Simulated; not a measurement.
# Molecular dynamics of C3H4FI (part 1 of 2)

C3H4FI, computed with RKS PBE-d3bj/def2-SVP.

The geometry comes from this level: PBE0-D4/def2-TZVP. Figures and captions count atoms from 1; the log counts them from 0 in places.

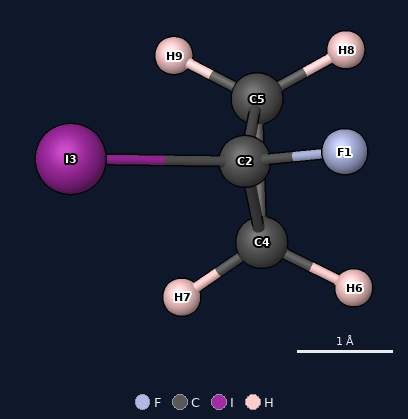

The starting structure (ball-and-stick view, seen at a tilt; atoms are numbered from 1 in the order of the input). Bond lengths as drawn: C–C 1.48 to 1.52 Å, C–F 1.35 Å, C–H 1.08 Å and C–I 2.11 Å.

Input:
```yaml
crystal:
  periodic: [false, false, false]
  atoms:
    - {symbol: F, position_ang: [0.347539, -1.736969, -0.693404]}
    - {symbol: C, position_ang: [-0.197609, -0.510639, -0.513993]}
    - {symbol: I, position_ang: [-1.762817, -0.160921, -1.891971]}
    - {symbol: C, position_ang: [0.716229, 0.578679, -0.110030]}
    - {symbol: C, position_ang: [-0.281160, -0.008629, 0.873777]}
    - {symbol: H, position_ang: [1.756559, 0.300716, 0.009038]}
    - {symbol: H, position_ang: [0.540938, 1.575387, -0.491404]}
    - {symbol: H, position_ang: [0.104603, -0.672038, 1.638502]}
    - {symbol: H, position_ang: [-1.135683, 0.588112, 1.162385]}
basis:
  gaussian: {orbitals: def2-SVP}
hamiltonian: {xc: {name: PBE}, dispersion: d3bj}
md: {timestep: 0.5 fs, n_steps: 30, ensemble: nve, temperature: 500, initial_velocities: maxwell_boltzmann, seed: 891}
```

Launched with:
```bash
dft run in.yaml --threads 4 --pin off --events-out ev --progress --plain --max-ram 10444MiB
```

Log:
```
Functional definition: PBE
  name "PBE"
  cite "Perdew, Burke & Ernzerhof, Phys. Rev. Lett. 77, 3865 (1996) doi:10.1103/PhysRevLett.77.3865"
  parent pbe
  parameter kappa = 0.804
  parameter beta = 0.06672455060314922
  exchange = pbe_x(kappa = kappa, mu = beta*pi^2/3)
  correlation = pbe_c(beta = beta)
1170 factors; their error is unknown
mean field evaluation 1: about -13972.9138 eV, gradient 5.7e1 eV
mean field evaluation 2: about -13952.4744 eV, gradient 9.9e1 eV
mean field evaluation 4: about -13981.1320 eV, gradient 6.7e0 eV
mean field evaluation 8: about -13981.2138 eV, gradient 1.6e-1 eV
mean field evaluation 16: about -13981.1527 eV, gradient 2.2e-4 eV
mean field -13981.15271065 eV, -513.7978853506 hartree, gradient 1.9e-5 eV, S^2 0.000000; 0 other end points of the search recorded, 0 dependent functions left out
the calculation of the forces begins
reference -13981.15274149 eV, -513.7978864839 hartree; 28, 28 occupied and 74, 74 virtual orbitals, 1170 factors
md step     0: t =     0.00 fs  T =   500.0 K  F+E_penalty+E_count = -13981.35679841 eV  E_kin = 0.452410 eV  conserved = -13980.90438842 eV  (28 SCF iters)
these checks for a lower state are left out or cut short: starts, cluster_reference, orbital_swaps, neighbouring_geometries, increment
1170 factors; their error is unknown
mean field -13981.15509311 eV, -513.7979729043 hartree, gradient 1.4e-5 eV, S^2 0.000000; 0 other end points of the search recorded, 0 dependent functions left out
the calculation of the forces begins
reference -13981.15512387 eV, -513.7979740348 hartree; 28, 28 occupied and 74, 74 virtual orbitals, 1170 factors
md step     1: t =     0.50 fs  T =   502.8 K  F+E_penalty+E_count = -13981.35932561 eV  E_kin = 0.454908 eV  conserved = -13980.90441727 eV  (31 SCF iters)
[... from here on the SCF iterations and repeated set-up lines of each step are left out, up to the last step ...]
md step     2: t =     1.00 fs  T =   487.6 K  F+E_penalty+E_count = -13981.34538704 eV  E_kin = 0.441174 eV  conserved = -13980.90421318 eV  (31 SCF iters)
md step     3: t =     1.50 fs  T =   457.4 K  F+E_penalty+E_count = -13981.31774848 eV  E_kin = 0.413857 eV  conserved = -13980.90389193 eV  (32 SCF iters)
md step     4: t =     2.00 fs  T =   417.4 K  F+E_penalty+E_count = -13981.28125213 eV  E_kin = 0.377715 eV  conserved = -13980.90353750 eV  (32 SCF iters)
md step     5: t =     2.50 fs  T =   373.8 K  F+E_penalty+E_count = -13981.24145423 eV  E_kin = 0.338254 eV  conserved = -13980.90319997 eV  (32 SCF iters)
md step     6: t =     3.00 fs  T =   332.5 K  F+E_penalty+E_count = -13981.20374342 eV  E_kin = 0.300829 eV  conserved = -13980.90291465 eV  (32 SCF iters)
md step     7: t =     3.50 fs  T =   298.4 K  F+E_penalty+E_count = -13981.17269861 eV  E_kin = 0.269982 eV  conserved = -13980.90271689 eV  (32 SCF iters)
md step     8: t =     4.00 fs  T =   275.0 K  F+E_penalty+E_count = -13981.15147819 eV  E_kin = 0.248832 eV  conserved = -13980.90264573 eV  (32 SCF iters)
md step     9: t =     4.50 fs  T =   263.6 K  F+E_penalty+E_count = -13981.14120635 eV  E_kin = 0.238473 eV  conserved = -13980.90273330 eV  (32 SCF iters)
md step    10: t =     5.00 fs  T =   262.5 K  F+E_penalty+E_count = -13981.14050094 eV  E_kin = 0.237512 eV  conserved = -13980.90298935 eV  (31 SCF iters)
md step    11: t =     5.50 fs  T =   267.5 K  F+E_penalty+E_count = -13981.14539586 eV  E_kin = 0.242016 eV  conserved = -13980.90337965 eV  (31 SCF iters)
md step    12: t =     6.00 fs  T =   272.1 K  F+E_penalty+E_count = -13981.14997754 eV  E_kin = 0.246171 eV  conserved = -13980.90380626 eV  (33 SCF iters)
md step    13: t =     6.50 fs  T =   269.5 K  F+E_penalty+E_count = -13981.14799528 eV  E_kin = 0.243888 eV  conserved = -13980.90410756 eV  (32 SCF iters)
md step    14: t =     7.00 fs  T =   255.6 K  F+E_penalty+E_count = -13981.13537226 eV  E_kin = 0.231266 eV  conserved = -13980.90410586 eV  (32 SCF iters)
md step    15: t =     7.50 fs  T =   231.1 K  F+E_penalty+E_count = -13981.11281739 eV  E_kin = 0.209101 eV  conserved = -13980.90371652 eV  (32 SCF iters)
md step    16: t =     8.00 fs  T =   203.2 K  F+E_penalty+E_count = -13981.08688782 eV  E_kin = 0.183821 eV  conserved = -13980.90306658 eV  (32 SCF iters)
md step    17: t =     8.50 fs  T =   182.8 K  F+E_penalty+E_count = -13981.06786402 eV  E_kin = 0.165373 eV  conserved = -13980.90249066 eV  (50 SCF iters)
md step    18: t =     9.00 fs  T =   179.4 K  F+E_penalty+E_count = -13981.06467610 eV  E_kin = 0.162353 eV  conserved = -13980.90232342 eV  (33 SCF iters)
md step    19: t =     9.50 fs  T =   196.0 K  F+E_penalty+E_count = -13981.07995595 eV  E_kin = 0.177317 eV  conserved = -13980.90263924 eV  (33 SCF iters)
md step    20: t =    10.00 fs  T =   227.3 K  F+E_penalty+E_count = -13981.10889990 eV  E_kin = 0.205686 eV  conserved = -13980.90321373 eV  (32 SCF iters)
md step    21: t =    10.50 fs  T =   263.9 K  F+E_penalty+E_count = -13981.14250104 eV  E_kin = 0.238761 eV  conserved = -13980.90373983 eV  (33 SCF iters)
md step    22: t =    11.00 fs  T =   296.3 K  F+E_penalty+E_count = -13981.17214774 eV  E_kin = 0.268104 eV  conserved = -13980.90404335 eV  (33 SCF iters)
md step    23: t =    11.50 fs  T =   318.7 K  F+E_penalty+E_count = -13981.19244304 eV  E_kin = 0.288325 eV  conserved = -13980.90411777 eV  (32 SCF iters)
md step    24: t =    12.00 fs  T =   328.8 K  F+E_penalty+E_count = -13981.20157217 eV  E_kin = 0.297540 eV  conserved = -13980.90403248 eV  (33 SCF iters)
md step    25: t =    12.50 fs  T =   327.7 K  F+E_penalty+E_count = -13981.20040321 eV  E_kin = 0.296551 eV  conserved = -13980.90385265 eV  (32 SCF iters)
md step    26: t =    13.00 fs  T =   318.2 K  F+E_penalty+E_count = -13981.19150603 eV  E_kin = 0.287888 eV  conserved = -13980.90361853 eV  (32 SCF iters)
md step    27: t =    13.50 fs  T =   304.0 K  F+E_penalty+E_count = -13981.17846300 eV  E_kin = 0.275101 eV  conserved = -13980.90336185 eV  (33 SCF iters)
md step    28: t =    14.00 fs  T =   289.8 K  F+E_penalty+E_count = -13981.16529552 eV  E_kin = 0.262174 eV  conserved = -13980.90312157 eV  (33 SCF iters)
md step    29: t =    14.50 fs  T =   279.4 K  F+E_penalty+E_count = -13981.15579041 eV  E_kin = 0.252843 eV  conserved = -13980.90294713 eV  (32 SCF iters)
these checks for a lower state are left out or cut short: starts, cluster_reference, orbital_swaps, neighbouring_geometries, increment
1170 factors; their error is unknown
mean field -13980.95011172 eV, -513.7904399774 hartree, gradient 1.5e-5 eV, S^2 0.000000; 0 other end points of the search recorded, 0 dependent functions left out
the calculation of the forces begins
reference -13980.95014270 eV, -513.7904411157 hartree; 28, 28 occupied and 74, 74 virtual orbitals, 1170 factors
1170 factors; their error is unknown
mean field evaluation 256: about -13981.0145 eV, gradient 3.6e-1 eV
mean field -13980.95011172 eV, -513.7904399774 hartree, gradient 1.5e-5 eV, S^2 0.000000; 1 other end points of the search recorded, 0 dependent functions left out
the calculation of the forces begins
reference -13980.95014270 eV, -513.7904411157 hartree; 28, 28 occupied and 74, 74 virtual orbitals, 1170 factors
md step    30: t =    15.00 fs  T =   276.1 K  F+E_penalty+E_count = -13981.15269031 eV  E_kin = 0.249801 eV  conserved = -13980.90288894 eV  (50 SCF iters)
```

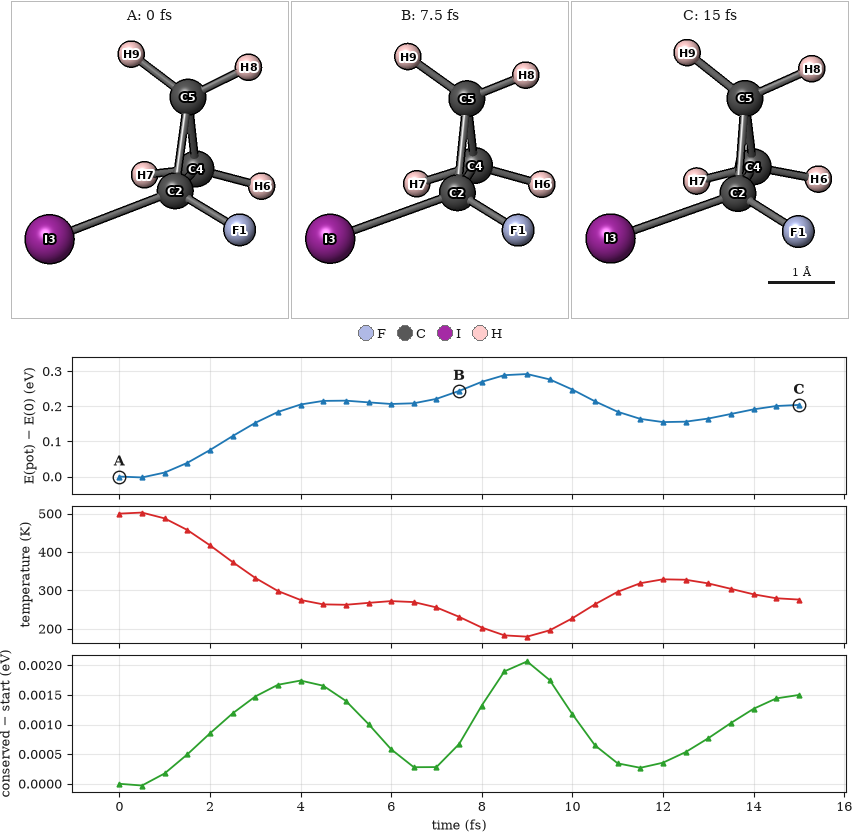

Frames of the molecular dynamics (ball-and-stick, seen at a tilt) above the curves, on which the letters mark them. The trajectory kept here has 31 frames over 15 fs. The temperature starts at 500 K, ranges from 179 to 503 K and averages 264 K over the second half. The potential energy ends 0.204 eV above its first value. The conserved quantity stays within 0.0021 eV. After an unweighted best fit of the last frame on the first, the root-mean-square displacement is 0.11 Å, and H6 has moved furthest (0.18 Å).

```
Total energy: -13981.15272129 eV, -513.7978857417 hartree
Atom 0 at     0.291270    -1.805733    -0.728438 Å, force     0.456297     0.714539     0.252178 eV/Å
Atom 1 at    -0.143926    -0.516130    -0.540493 Å, force    -0.047929    -0.260498     0.199202 eV/Å
Atom 2 at    -1.753593    -0.161677    -1.881180 Å, force    -0.470890     0.207527    -0.596948 eV/Å
Atom 3 at     0.703269     0.668527    -0.097662 Å, force     0.229358     0.127166    -0.730225 eV/Å
Atom 4 at    -0.318688     0.009405     0.834527 Å, force     0.340770    -0.973199     1.727501 eV/Å
Atom 5 at     1.802448     0.550421     0.087135 Å, force    -0.610080    -0.206200     0.024487 eV/Å
Atom 6 at     0.477313     1.643994    -0.624279 Å, force     0.020170    -0.734658     0.591185 eV/Å
Atom 7 at     0.129533    -0.726524     1.633915 Å, force    -0.670440     1.328076    -1.191578 eV/Å
Atom 8 at    -1.281634     0.495427     1.159509 Å, force     0.752743    -0.202753    -0.275802 eV/Å
Dipole moment:     0.132527     0.257347     0.282110 e Å
```

Trajectory as extended XYZ (Å, eV, eV/Å), 31 frames, from step=0 to step=30:
```
9
Properties=species:S:1:pos:R:3:forces:R:3 step=0 time_fs=0.0 energy=-13981.35680 temperature=500.0
F     0.3475   -1.7370   -0.6934    0.1717  -0.3973  -0.0631
C    -0.1976   -0.5106   -0.5140    0.1799  -0.3422  -0.0218
I    -1.7628   -0.1609   -1.8920   -0.5487   0.1393  -0.4732
C     0.7162    0.5787   -0.1100   -0.0641   0.0598   0.0787
C    -0.2812   -0.0086    0.8738    0.0278   0.1138  -0.0118
H     1.7566    0.3007    0.0090    0.6168  -0.1589   0.0414
H     0.5409    1.5754   -0.4914   -0.0764   0.6217  -0.2137
H     0.1046   -0.6720    1.6385    0.2008  -0.4038   0.4516
H    -1.1357    0.5881    1.1624   -0.5078   0.3676   0.2119
9
Properties=species:S:1:pos:R:3:forces:R:3 step=1 time_fs=0.5 energy=-13981.35933 temperature=502.8
F     0.3446   -1.7378   -0.6945    0.2325  -0.4818  -0.0675
C    -0.1955   -0.5127   -0.5153    0.1426  -0.2251  -0.0305
I    -1.7624   -0.1610   -1.8915   -0.5463   0.1428  -0.4793
C     0.7148    0.5822   -0.1061   -0.0630   0.0826  -0.1277
C    -0.2804   -0.0054    0.8692    0.1551  -0.4110   0.5801
H     1.7542    0.2994    0.0108    0.6242  -0.1008   0.0423
H     0.5281    1.5715   -0.5083   -0.0058   0.5534  -0.1389
H     0.1101   -0.6919    1.6410   -0.0597   0.0807  -0.0189
H    -1.1438    0.5804    1.1557   -0.4796   0.3592   0.2404
9
Properties=species:S:1:pos:R:3:forces:R:3 step=2 time_fs=1.0 energy=-13981.34539 temperature=487.6
F     0.3416   -1.7386   -0.6956    0.2933  -0.5676  -0.0723
C    -0.1934   -0.5147   -0.5166    0.1035  -0.1053  -0.0340
I    -1.7619   -0.1611   -1.8910   -0.5438   0.1459  -0.4853
C     0.7134    0.5857   -0.1022   -0.0163   0.1478  -0.3547
C    -0.2796   -0.0022    0.8648    0.1919  -0.8578   1.1153
H     1.7533    0.2979    0.0126    0.5781  -0.0288   0.0368
H     0.5152    1.5690   -0.5255    0.0769   0.4306  -0.0377
H     0.1155   -0.7115    1.6434   -0.2838   0.5176  -0.4192
H    -1.1532    0.5736    1.1495   -0.3999   0.3174   0.2511
9
Properties=species:S:1:pos:R:3:forces:R:3 step=3 time_fs=1.5 energy=-13981.31775 temperature=457.4
F     0.3387   -1.7396   -0.6967    0.3538  -0.6533  -0.0772
C    -0.1913   -0.5168   -0.5180    0.0634   0.0174  -0.0315
I    -1.7615   -0.1611   -1.8905   -0.5413   0.1485  -0.4913
C     0.7120    0.5893   -0.0984    0.0708   0.2364  -0.5957
C    -0.2788    0.0009    0.8605    0.1361  -1.2091   1.5699
H     1.7538    0.2963    0.0145    0.4852   0.0543   0.0261
H     0.5025    1.5675   -0.5428    0.1676   0.2730   0.0843
H     0.1202   -0.7299    1.6449   -0.4609   0.8835  -0.7304
H    -1.1634    0.5675    1.1439   -0.2747   0.2493   0.2458
9
Properties=species:S:1:pos:R:3:forces:R:3 step=4 time_fs=2.0 energy=-13981.28125 temperature=417.4
F     0.3359   -1.7406   -0.6979    0.4135  -0.7373  -0.0818
C    -0.1892   -0.5189   -0.5193    0.0229   0.1432  -0.0227
I    -1.7611   -0.1612   -1.8900   -0.5388   0.1508  -0.4971
C     0.7106    0.5929   -0.0947    0.1887   0.3285  -0.8416
C    -0.2779    0.0036    0.8566    0.0004  -1.4655   1.9346
H     1.7555    0.2949    0.0164    0.3570   0.1444   0.0120
H     0.4903    1.5667   -0.5598    0.2611   0.1017   0.2185
H     0.1238   -0.7462    1.6446   -0.5887   1.1698  -0.9497
H    -1.1744    0.5620    1.1390   -0.1160   0.1643   0.2277
9
Properties=species:S:1:pos:R:3:forces:R:3 step=5 time_fs=2.5 energy=-13981.24145 temperature=373.8
F     0.3330   -1.7417   -0.6990    0.4717  -0.8181  -0.0857
C    -0.1871   -0.5210   -0.5206   -0.0172   0.2718  -0.0077
I    -1.7607   -0.1612   -1.8895   -0.5364   0.1529  -0.5029
C     0.7092    0.5965   -0.0912    0.3251   0.4071  -1.0821
C    -0.2770    0.0061    0.8531   -0.1939  -1.6363   2.2077
H     1.7580    0.2937    0.0184    0.2079   0.2366  -0.0035
H     0.4786    1.5660   -0.5764    0.3518  -0.0634   0.3553
H     0.1260   -0.7597    1.6420   -0.6700   1.3763  -1.0825
H    -1.1856    0.5570    1.1346    0.0610   0.0733   0.2014
9
Properties=species:S:1:pos:R:3:forces:R:3 step=6 time_fs=3.0 energy=-13981.20374 temperature=332.5
F     0.3303   -1.7429   -0.7002    0.5277  -0.8939  -0.0884
C    -0.1849   -0.5230   -0.5220   -0.0562   0.4024   0.0129
I    -1.7603   -0.1613   -1.8891   -0.5340   0.1547  -0.5085
C     0.7079    0.6003   -0.0879    0.4668   0.4593  -1.3070
C    -0.2762    0.0083    0.8500   -0.4234  -1.7331   2.3890
H     1.7610    0.2932    0.0204    0.0528   0.3255  -0.0185
H     0.4678    1.5653   -0.5921    0.4344  -0.2067   0.4852
H     0.1266   -0.7699    1.6368   -0.7082   1.5057  -1.1362
H    -1.1966    0.5521    1.1306    0.2402  -0.0140   0.1715
9
Properties=species:S:1:pos:R:3:forces:R:3 step=7 time_fs=3.5 energy=-13981.17270 temperature=298.4
F     0.3276   -1.7442   -0.7013    0.5808  -0.9630  -0.0895
C    -0.1828   -0.5249   -0.5233   -0.0933   0.5337   0.0386
I    -1.7599   -0.1614   -1.8886   -0.5317   0.1564  -0.5141
C     0.7067    0.6041   -0.0848    0.6007   0.4767  -1.5069
C    -0.2755    0.0101    0.8474   -0.6669  -1.7644   2.4778
H     1.7641    0.2934    0.0224   -0.0944   0.4066  -0.0315
H     0.4580    1.5640   -0.6067    0.5047  -0.3167   0.5999
H     0.1255   -0.7765    1.6290   -0.7066   1.5603  -1.1164
H    -1.2071    0.5471    1.1271    0.4068  -0.0895   0.1421
9
Properties=species:S:1:pos:R:3:forces:R:3 step=8 time_fs=4.0 energy=-13981.15148 temperature=275.0
F     0.3250   -1.7457   -0.7025    0.6303  -1.0236  -0.0887
C    -0.1807   -0.5267   -0.5246   -0.1279   0.6635   0.0684
I    -1.7595   -0.1614   -1.8882   -0.5294   0.1580  -0.5197
C     0.7056    0.6080   -0.0821    0.7155   0.4545  -1.6737
C    -0.2749    0.0116    0.8453   -0.9076  -1.7339   2.4711
H     1.7671    0.2946    0.0243   -0.2222   0.4757  -0.0413
H     0.4495    1.5620   -0.6198    0.5593  -0.3862   0.6929
H     0.1227   -0.7794    1.6184   -0.6664   1.5393  -1.0258
H    -1.2166    0.5420    1.1239    0.5483  -0.1472   0.1166
```

Timing: the run behind this (9 atoms in its input) took 33 s on 4 threads of Arm Neoverse V1. The host was shared with other jobs. The program was a development build.
